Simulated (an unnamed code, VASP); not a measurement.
## Cross-check of TaC (Tantalcarbide) between VASP and the unnamed code

Wanted: the spread between two codes on one cell, functional and k mesh. The cell comes out of the VASP series on this material, whose earlier steps may have relaxed, scaled or displaced it; both programs get it as it stands.

Method: plane waves, with VASP 6.6.1 beside it; relaxation of cell and atoms at PBEsol with D3(BJ) and relaxation of cell and atoms at PBEsol, spin-orbit coupling, in the unnamed code.

## 1. The structure

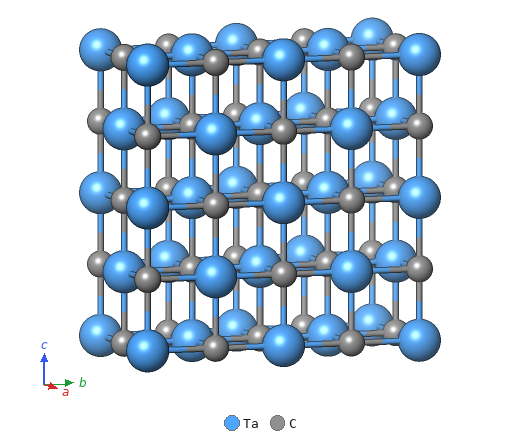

The starting structure, seen slightly off an axis (tantalum blue, carbon grey). 1×2×2 cells are drawn. This picture shows the conventional cell, with its axes. Some periodic images of atoms are drawn too.

## 2. The unnamed code: relaxation of cell and atoms, PBEsol with D3(BJ)

The unnamed code runs on its default PAW (the set named soft_2) files.

The relaxed volume is the usual yardstick between codes: its relative difference is about their pressure difference at one cell divided by the bulk modulus.

Input file input.yaml:

```yaml
crystal:
  lattice:
    - [0.0, 2.2072911741, 2.2072911741]
    - [2.2072911741, 0.0, 2.2072911741]
    - [2.2072911741, 2.2072911741, 0.0]
  atoms:
    - { symbol: Ta, position: [0.0, 0.0, 0.0] }
    - { symbol: C, position: [0.5, 0.5, 0.5] }
hamiltonian:
  xc: pbesol
  pseudopotentials: { kind: paw }
  dispersion: d3bj
kpoints:
  mp_grid: { grid: [18, 18, 18] }
scf:
  occupations: { method: methfessel_paxton, width: 0.15 }
relax:
  f_tol: 0.01
  max_steps: 60
  cell: { stress_tol: 0.05 }
output:
  forces: true
  stress: true
  write_density: true
  write_potential: true
  elf: true
  volumetric_format: npy
```

Command:

```
dft run input.yaml --threads 4 --pin off --max-ram 9216MiB --backend cpu --events-out ev --progress --plain --runs-dir out
```

Numbers of over 12 decimals in the logs are rounded to 6 here.

Output:

```text
Engine: dft, x86_64-unknown-linux-gnu
Pseudopotentials: kind: paw
Pseudopotential: Ta, paw, valence charge 13, recommended cutoff 420 eV (normal), Ta.paw
Pseudopotential: C, paw, valence charge 4, recommended cutoff 420 eV (normal), C.paw
Functional definition: PBEsol
  exchange = pbesol_x
  correlation = pbesol_c
Crystal: 2 atoms, lattice volume = 21.508 Å³
Basis set: ecut = 420 eV, 411 PW (Γ), exchange–correlation on 48×48×48 points (8 copies of the dense FFT grid, shifted against one another)
Bands: 13, of which v1, the nominal top of the filled ones, is band 9 counted from 1 (8 counted from 0)
Symmetry: 48 space group operations
Space group: Fm-3m (ITA 225), of the structure as read, at distance tolerance 2.8e-5 Å
k-points: 195 of 5832
Non-local potential: Ta, projectors of the file, l = 0: 3, l = 1: 2, l = 2: 2, l = 3: 1
Non-local potential: C, projectors of the file, l = 0: 2, l = 1: 2, l = 2: 1
PAW form: soft (Blöchl's): semilocal exchange-correlation on the pseudo side does not see the compensation charge
PAW frozen core: Ta, regenerated for the run's functional, and the local potential with it (the file was generated under x = pbe(κ = 0.804, μ = 0.219515), c = pbe(β = 0.066725))
PAW frozen core: C, regenerated for the run's functional, and the local potential with it (the file was generated under x = pbe(κ = 0.804, μ = 0.219515), c = pbe(β = 0.066725))
PAW one-centre angular grid: Ta, 590 points (default); XC on 64 Gauss nodes
PAW one-centre angular grid: C, 110 points (default); XC on 64 Gauss nodes
Initial density: superposition of atomic densities (neutral atoms: chi_scale 0, normalization atom), corrected by the library's trained network
Initial wavefunctions: pseudopotential atomic-orbital guess
Functional: x = pbesol(κ = 0.804, μ = 0.123457), c = pbesol(β = 0.046)
SCF iter   1: F=—  HF=-10055.481005 eV  |F-HF|=—  |Δ(HF+E_count)|=         —  Δρ=9.10e-3  dr2=2.10e-2  ethr=1.77e-3  ⟨swp⟩=5.3  Hψ=13014  notcnv=0
preconditioner: auto → none  [metal: Δε(μ)=0.012 eV  Ē_g=10.526 eV  σ=0.150 eV  W_gap=0.07  n_scr=8 (ndim 8)  ℏωp=24.0 eV  f_vac=0.000  D(μ)=1.11/eV (n_scr^D=14)  sad-step TF]
SCF iter   2: F=—  HF=-10055.478192 eV  |F-HF|=—  |Δ(HF+E_count)|=   2.81e-3  S|Δr|=    0.00e0  Δρ=5.96e-3  dr2=9.58e-3  ethr=1.24e-4  ⟨swp⟩=1.0  Hψ=4095  notcnv=0
SCF iter   3: F=—  HF=-10055.475972 eV  |F-HF|=—  |Δ(HF+E_count)|=   2.22e-3  S|Δr|=    0.00e0  Δρ=6.77e-4  dr2=5.05e-5  ethr=5.63e-5  ⟨swp⟩=2.1  Hψ=3146  notcnv=0
SCF iter   4: F=—  HF=-10055.475944 eV  |F-HF|=—  |Δ(HF+E_count)|=   2.82e-5  S|Δr|=    0.00e0  Δρ=1.59e-4  dr2=2.71e-6  ethr=2.97e-7  ⟨swp⟩=2.3  Hψ=4139  notcnv=0
SCF iter   5: F=-10055.475943 eV  HF=-10055.475943 eV  |F-HF|=5.28e-8  |Δ(HF+E_count)|=   7.95e-7  S|Δr|=    0.00e0  Δρ=2.18e-5  dr2=7.18e-8  ethr=5.88e-10  ⟨swp⟩=6.8  Hψ=15134  notcnv=0
SCF 1 converged in 5 iterations: F = -10055.475943 eV  dr2 = 7.18e-8
  greatest PAW one-centre occupation: 1.000 electrons in one spin orbital (limit 2), on the Ta atom at site 0 (counted from 0), in its partial waves of l = 0
relax step   1: F+E_penalty+E_count = -10055.47594333 eV  Δ(F+E_penalty+E_count) = +0.000e0 eV  max|allowed force component| = 3.517e-30 eV/Å  Δτ_max = 0.0000 Å  P = -0.921 GPa  Ω = 21.508 Å³  (5 SCF iters, dr2 threshold 1.00e-7 eV, accepted)
[...]
relax step   2: F+E_penalty+E_count = -10055.47622098 eV  Δ(F+E_penalty+E_count) = -2.776e-4 eV  max|allowed force component| = 8.020e-30 eV/Å  Δτ_max = 0.0000 Å  P = +0.502 GPa  Ω = 21.424 Å³  energy of the carried Pulay correction = +1.665e-4 eV  (4 SCF iters, dr2 threshold 2.00e-7 eV, accepted)
[...]
relax step   3: F+E_penalty+E_count = -10055.47620856 eV  Δ(F+E_penalty+E_count) = +1.242e-5 eV  max|allowed force component| = 6.705e-30 eV/Å  Δτ_max = 0.0000 Å  P = -0.001 GPa  Ω = 21.454 Å³  energy of the carried Pulay correction = +1.078e-4 eV  (3 SCF iters, dr2 threshold 2.00e-7 eV, accepted)
[...]
relax step   4: F+E_penalty+E_count = -10055.47608568 eV  Δ(F+E_penalty+E_count) = +1.229e-4 eV  max|allowed force component| = 1.275e-29 eV/Å  Δτ_max = 0.0000 Å  P = -0.009 GPa  Ω = 21.454 Å³  stress off target by 8.68e-3 GPa  SCF on the basis re-selected at this cell (its energy is not comparable with the rows above)  (4 SCF iters)
basis re-selected at this cell: Δ(F+E_penalty+E_count) = +1.229e-4 eV, ΔP = -0.007 GPa vs the last step (what re-selecting the basis moved, of the pressure what is left beyond the Pulay correction that the steps carried, after the strain that the cell walked since its last selection, with what the two solves' SCF thresholds leave and, on support functions, any second-order correction that the steps lacked; it is no m [...]
SCF converged after 4 iterations
Stability not checked: this state was not tested for a lower state beside it, because cold or Methfessel-Paxton smearing, or corrected tetrahedra, fill the levels in a way that the test cannot read (fill_not_monotonic; see scf.lower_state_search)
Free energy (F): -10055.476086 eV
Harris-Foulkes:  -10055.476086 eV  (|F-HF|=1.82e-12)
Internal energy: -10055.473781 eV  (E = F + TS)
E sigma→0 (E₀):  -10055.475509 eV
Entropy (-TS):   -0.002305 eV (-1.152 meV/atom)
Fermi energy:    20.494960 eV
--- Per-component energies (eV) ---
  E_band       = -55.620673
  E_kinetic    = 459.013563
  E_local      = -536.388625  (includes V_loc(G=0)·N_el)
  E_nonlocal   = 44.204878
  E_hartree    = 183.200288
  E_xc         = -267.017310
  E_vxc        = -266.174094  (∫ρ·V_xc dr)
  E_paw        = -8368.265168  (= ΣΔE_a)
  E_vpaw       = -122.677161  (= ΣTr[D̂ρ^β])
  E_aug_tail   = 0.000203  (compensation charges beyond the density's cutoff)
  E_ewald      = -1569.510724
  E_disp       = -0.945631  (pairwise vdW)
  E_core_change = 0.234747  (= ΣΔE_core)
  E_smearing   = -0.002305  (= −TS)
  E_closure    = 0.000000  (closes the sum)
  Σ components = -10055.476086   (vs F -10055.476086, Δ=0.00e0)
--- Forces (eV/Å), atoms counted from 1 ---
  atom   1  Ta    -0.00000000    -0.00000000     0.00000000
  atom   2  C      0.00000000     0.00000000    -0.00000000
  max |Σ_I F_I| component: 1.24e-29 eV/Å
--- Stress (GPa, compression-positive) ---
       -0.008682      -0.000000      -0.000000
       -0.000000      -0.008682      -0.000000
       -0.000000       0.000000      -0.008682
  P = ⅓ Tr σ = -0.0087 GPa (-0.087 kbar)
--- Band table (eV; the first three rows and the last of 195) ---
  k-point 0: bands = [... 5 lower, 19.1067, 19.1067, 19.1067, 20.0499, 20.0499, 20.0499, 21.2000, 21.2000]
  k-point 1: bands = [... 5 lower, 18.6114, 18.9341, 18.9341, 19.6715, 19.6715, 20.3581, 21.9310, 21.9310]
  k-point 2: bands = [... 5 lower, 17.7131, 18.1983, 18.1983, 19.7320, 19.7320, 20.7530, 23.1394, 23.1394]
  k-point 194: bands = [... 5 lower, 15.1925, 15.4162, 15.4787, 21.6535, 22.7181, 24.8322, 25.6751, 27.3087]
--- Relaxed structure (3 steps of the walk, 3 accepted, 1 SCFs on fresh bases) ---
  F+E_penalty+E_count = -10055.47608568 eV   max|allowed force component| = 1.275e-29 eV/Å   (the final SCF, on the basis selected at the relaxed cell)
  cell:  # Å, volume = 21.4538 Å³
    - [0, 2.205419, 2.205419]
    - [2.205419, 0, 2.205419]
    - [2.205419, 2.205419, 0]
  atoms:
    - { symbol: Ta, position: [0, 0, 0] }
    - { symbol: C, position: [0.500000, 0.500000, 0.500000] }
```

Run time: 4.4 s. Hardware: 4 threads of Intel Xeon Platinum 8375C at 2.90GHz (Ice Lake), shared host; peak memory 0.42 GiB.

## 3. VASP: relaxation of cell and atoms, PBEsol with D3(BJ)

The same cell, functional, mesh and smearing now go to VASP, with its own data sets and cutoff.

Lines of VASP's logs that name or quote its potential files are left out.

Input file INCAR:

```
SYSTEM = TaC
PREC = Accurate
ENCUT = 520
EDIFF = 1E-06
NELM = 100
ISMEAR = 1
SIGMA = 0.15
LREAL = .FALSE.
ALGO = Normal
GGA = PS
IVDW = 12
NBANDS = 13
LORBIT = 11
LWAVE = .FALSE.
LCHARG = .FALSE.
KPAR = 4
IBRION = 2
NSW = 50
ISIF = 3
EDIFFG = -0.006
```

Input file POSCAR:

```
TaC
1.0
    0.0000000000      2.2072911741      2.2072911741
    2.2072911741      0.0000000000      2.2072911741
    2.2072911741      2.2072911741      0.0000000000
Ta C
1 1
Direct
    0.0000000000      0.0000000000      0.0000000000
    0.5000000000      0.5000000000      0.5000000000
```

Input file KPOINTS:

```
Automatic mesh
0
Gamma
18 18 18
0 0 0
```

Potentials, in the order of the species: Ta_pv and C (PBE family, release 64).

Command:

```
mpirun -np 4 vasp_std
```

Output:

```text
[banner, memory and clock lines left out]
running    4 mpi-ranks, on    1 nodes
 distrk:  each k-point on    1 cores,    4 groups
 distr:  one band on    1 cores,    1 groups

 POSCAR found type information on POSCAR TaC
 POSCAR found :  2 types and       2 ions
|                                                                             |
|               ----> ADVICE to this user running VASP <----                  |
|                                                                             |
|     You enforced a specific xc type in the INCAR file but a different       |
|     [... a line on the potential file left out ...]
|     I HOPE YOU KNOW WHAT YOU ARE DOING!                                     |
|                                                                             |

 LDA part: xc-table for (Slater+PW92), standard interpolation
 POSCAR, INCAR and KPOINTS ok, starting setup
 FFT: planning ... GRIDC
 FFT: planning ... GRID_SOFT
 FFT: planning ... GRID
 WAVECAR not read
 entering main loop
       N       E                     dE             d eps       ncg     rms          rms(c)
DAV:   1     0.803801743420E+02    0.80380E+02   -0.79453E+03  5070   0.113E+03
DAV:   2    -0.239031614908E+02   -0.10428E+03   -0.99409E+02  6140   0.300E+02
DAV:   3    -0.267409010337E+02   -0.28377E+01   -0.28136E+01  6199   0.448E+01
DAV:   4    -0.267604739759E+02   -0.19573E-01   -0.19564E-01  5665   0.397E+00
DAV:   5    -0.267606006491E+02   -0.12667E-03   -0.12667E-03  6154   0.291E-01    0.262E+01
DAV:   6    -0.235778871302E+02    0.31827E+01   -0.82063E+00  5887   0.260E+01    0.999E+00
DAV:   7    -0.235418033222E+02    0.36084E-01   -0.40279E-01  5935   0.492E+00    0.629E+00
DAV:   8    -0.235131809703E+02    0.28622E-01   -0.94228E-02  6025   0.231E+00    0.109E+00
DAV:   9    -0.235087672063E+02    0.44138E-02   -0.12295E-02  5910   0.705E-01    0.118E-01
DAV:  10    -0.235087414481E+02    0.25758E-04   -0.78158E-04  6291   0.338E-01    0.480E-02
DAV:  11    -0.235086854202E+02    0.56028E-04   -0.90847E-05  5965   0.927E-02    0.107E-02
DAV:  12    -0.235086850730E+02    0.34722E-06   -0.13701E-05  6175   0.317E-02    0.426E-03
DAV:  13    -0.235086845766E+02    0.49638E-06   -0.38632E-07  2830   0.610E-03
   1 F= -.24451600E+02 E0= -.24450825E+02  d E =-.244516E+02
 curvature:   0.00 expect dE= 0.000E+00 dE for cont linesearch  0.000E+00
 trial: gam= 0.00000 g(F)=  0.170E-61 g(S)=  0.400E-06 ort = 0.000E+00 (trialstep = 0.100E+01)
 search vector abs. value=  0.400E-06
 reached required accuracy - stopping structural energy minimisation
```

Hardware: 4 MPI ranks of Intel Xeon 6975P-C (Granite Rapids), shared host.

From OUTCAR (step 3):

```text
ion  position               nearest neighbor table
   1  0.000  0.000  0.000-   2 2.21   2 2.21   2 2.21   2 2.21   2 2.21   2 2.21
   2  0.500  0.500  0.500-   1 2.21   1 2.21   1 2.21   1 2.21   1 2.21   1 2.21

  LATTYP: Found a face centered cubic cell.
 ALAT       =     4.4145823482

 Subroutine GETGRP returns: Found 48 space group operations
 (whereof 48 operations were pure point group operations)

The static configuration has the point symmetry O_h .

 Found    195 irreducible k-points:

   k-points           NKPTS =    195   k-points in BZ     NKDIM =    195   number of bands    NBANDS=     13

   dimension x,y,z NGX =    24 NGY =   24 NGZ =   24
   dimension x,y,z NGXF=    48 NGYF=   48 NGZF=   48

   ENCUT  =  520.0 eV  38.22 Ry    6.18 a.u.   5.80  5.80  5.80*2*pi/ulx,y,z

   NELECT =      15.0000    total number of electrons

 k-points in reciprocal lattice and weights: Automatic mesh
   0.00000000  0.00000000  0.00000000       0.000
   0.05555556  0.00000000  0.00000000       0.001
   0.11111111  0.00000000  0.00000000       0.001
   0.16666667  0.00000000  0.00000000       0.001
   0.22222222  0.00000000  0.00000000       0.001
   0.27777778  0.00000000  0.00000000       0.001
   0.33333333  0.00000000  0.00000000       0.001
   0.38888889  0.00000000  0.00000000       0.001
   0.44444444  0.00000000  0.00000000       0.001
[...]
-0.27777778  0.44444444  0.22222222       0.004
  -0.27777778  0.50000000  0.22222222       0.002

 average (electrostatic) potential at core
       1 -34.6374       2 -46.6305

 E-fermi :   8.4986

 k-point     1 :       0.0000    0.0000    0.0000
  band No.  band energies     occupation
    ...
      6       7.1085      2.00000
      7       7.1085      2.00000
      8       8.0687      2.00039
      9       8.0687      2.00039
     10       8.0687      2.00039
     11       9.1919     -0.00000
     12       9.1919     -0.00000
     13      15.4597      0.00000

 k-point     2 :       0.0556    0.0000    0.0000
  band No.  band energies     occupation
    ...
      6       6.9391      2.00000
      7       6.9391      2.00000
      8       7.6790      2.00000
      9       7.6790      2.00000
     10       8.3727      1.99902
     11       9.9316     -0.00000
     12       9.9316     -0.00000
     13      15.6300      0.00000

 k-point     3 :       0.1111    0.0000    0.0000
  band No.  band energies     occupation
    ...
      5       5.7204      2.00000
      6       6.2062      2.00000
      7       6.2062      2.00000
      8       7.7334      2.00000
      9       7.7334      2.00000
     10       8.7653     -0.03057
     11      11.1451     -0.00000
     12      11.1451     -0.00000
     13      16.0877      0.00000

 Edisp (eV)   -0.94292

  Total       0.00235     0.00235     0.00235     0.00000     0.00000     0.00000
  in kB       0.17512     0.17512     0.17512     0.00000     0.00000     0.00000
  external pressure =        0.18 kB  Pullay stress =        0.00 kB

  energy-cutoff  :      520.00
  volume of cell :       21.51
      direct lattice vectors                 reciprocal lattice vectors
     0.000000000  2.207291174  2.207291174    -0.226521995  0.226521995  0.226521995
     2.207291174  0.000000000  2.207291174     0.226521995 -0.226521995  0.226521995
     2.207291174  2.207291174  0.000000000     0.226521995  0.226521995 -0.226521995

 POSITION                                       TOTAL-FORCE (eV/Angst)
 -----------------------------------------------------------------------------------
      0.00000      0.00000      0.00000        -0.000000      0.000000      0.000000
      2.20729      2.20729      2.20729         0.000000     -0.000000     -0.000000
 -----------------------------------------------------------------------------------
    total drift:                                0.000000     -0.000000     -0.000000

  FREE ENERGIE OF THE ION-ELECTRON SYSTEM (eV)
  ---------------------------------------------------
  free  energy   TOTEN  =       -24.4516004541 eV

  energy  without entropy=      -24.4492754541  energy(sigma->0) =      -24.45082545

 reached required accuracy - stopping structural energy minimisation

 total charge
# of ion       s       p       d       tot
------------------------------------------
    1        0.309   6.292   2.442   9.043
    2        0.863   1.593   0.000   2.456
--------------------------------------------------
tot          1.172   7.885   2.442  11.499

[... 3 further parts left out ...]
```

CONTCAR:

```
TaC
   1.00000000000000
     0.0000000000000000    2.2072911740999999    2.2072911740999999
     2.2072911740999999    0.0000000000000000    2.2072911740999999
     2.2072911740999999    2.2072911740999999    0.0000000000000000
  Ta              C
     1     1
Direct
     0.0000000000000000    0.0000000000000000    0.0000000000000000
     0.5000000000000000    0.5000000000000000    0.5000000000000000
```

## 4. Side by side

Known differences besides the PAW data sets themselves: both relaxations stop at a tolerance, which leaves soft axes loose, and VASP keeps its plane-wave basis; the data sets hold 17 valence electrons in the unnamed code (default PAW (the set named soft_2) files) and 15 in VASP; the cutoff is 420 eV in the unnamed code and 520 eV in VASP; the unnamed code makes its cores anew for this functional, VASP keeps those of its PBE data sets; VASP leaves aspherical gradient terms in its spheres out (LASPH is not set), the unnamed code keeps them; the unnamed code adds a Pulay correction to the stress that steers its cell, VASP none. Total energies have different zeros and are not compared.

Both answers:

```csv
quantity,unnamed code,VASP,difference
volume (Å³),21.45,21.51,-0.25 %
"edge a after relaxation, in the typed setting (Å)",3.119,3.122,-0.09 %
```

The walks stopped with -0.01 GPa left in the unnamed code and 0.02 GPa in VASP; each walk ends within a tolerance, so the volume difference is uncertain by about these residues over the bulk modulus, most in soft cells.

(Part 1 of 2 ends here.)

[Lines on the potential files, build, host, timing and source positions are cut from VASP's logs without a mark.]

[Logs are printed without paths, hosts, clocks, repeated set-up lines and the standing remarks that a program may print on its own settings, such as how far it seeks lower states.]

[Hosts, paths, dates, database ids (printed as entryN), source tags and the programs' standing remarks are cut or masked in the printed files.]
